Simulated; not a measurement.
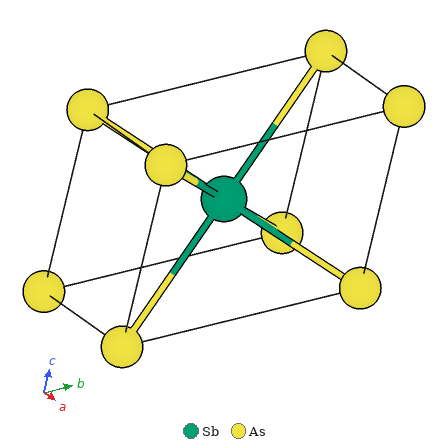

System: SbAs, space group R-3m (No. 166). The picture shows the cell.

The given structure:
```xyz
2
Lattice="2.0127 1.1621 3.6123 -2.0127 1.1621 3.6123 0.0000 -2.3241 3.6123" Properties=species:S:1:pos:R:3 pbc="T T T"
Sb    0.0000    0.0000    5.4185
As    0.0000    0.0000    0.0000
```

Computed with an electronic-structure code: biaxial strain in the xy plane and strain along z of a crystal, fractional coordinates fixed, by plane-wave density functional theory with PAW datasets, free energies less that of the undisturbed cell. Level: PBEsol, no spin polarisation.

- wave cutoff: 420 eV
- k mesh: 12×12×12
- occupations: Gaussian
- smearing width: 0.15 eV
- k shift: (0, 0, 0) (mesh steps)
- start: as given

What does the calculation give for the map of the energy change over strain zz and strain xx = yy? The grid: strain zz −0.03, −0.015, 0, 0.015, 0.03 ; strain xx = yy −0.03, −0.015, 0, 0.015, 0.03.

At the origin a neighbouring grid point lies 19 meV/atom lower, so the given structure isn't at the minimum of this landscape. The energy change is least, −25 meV/atom, at strain zz of −0.03 and strain xx = yy of −0.015, and largest, 92 meV/atom, at strain zz of 0.03 and strain xx = yy of 0.03. Near the origin the softest direction lies along strain zz, turned by about 26° so that strain xx = yy takes the opposite sign; the curvature across the valley is 5.9 times that along it.

Energy change (meV/atom); rows strain xx = yy, columns strain zz:
|  | −0.03 | −0.015 | 0 | 0.015 | 0.03 |
| --- | --- | --- | --- | --- | --- |
| −0.03 | −16 | −14 | −8 | 1 | 15 |
| −0.015 | −25 | −19 | −9 | 5 | 22 |
| 0 | −24 | −14 | 0 | 17 | 37 |
| 0.015 | −13 | 1 | 18 | 38 | 61 |
| 0.03 | 6 | 24 | 44 | 67 | 92 |

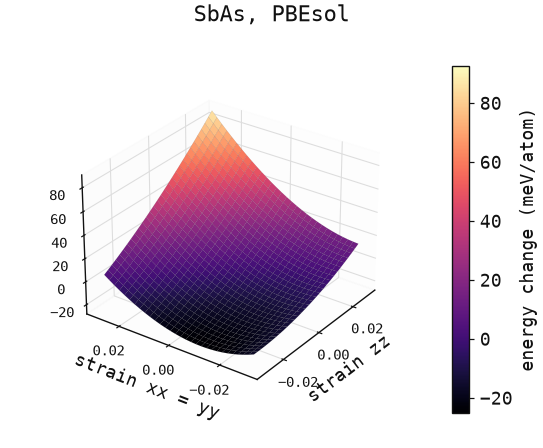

Limits of the calculation: reference crystal is not relaxed.

Time and hardware: 24 of the runs behind this (PBEsol single point; inputs of 2 atoms) needed 9.6 to 14 s of wall time each (median 11 s), on one thread of Arm Neoverse V1. Launch command: `dft run input.yaml --threads 1 --pin off --max-ram 2560MiB --backend cpu --events-out ev --progress --plain --runs-dir out`. The hosts were shared with other jobs. The program was a development build.
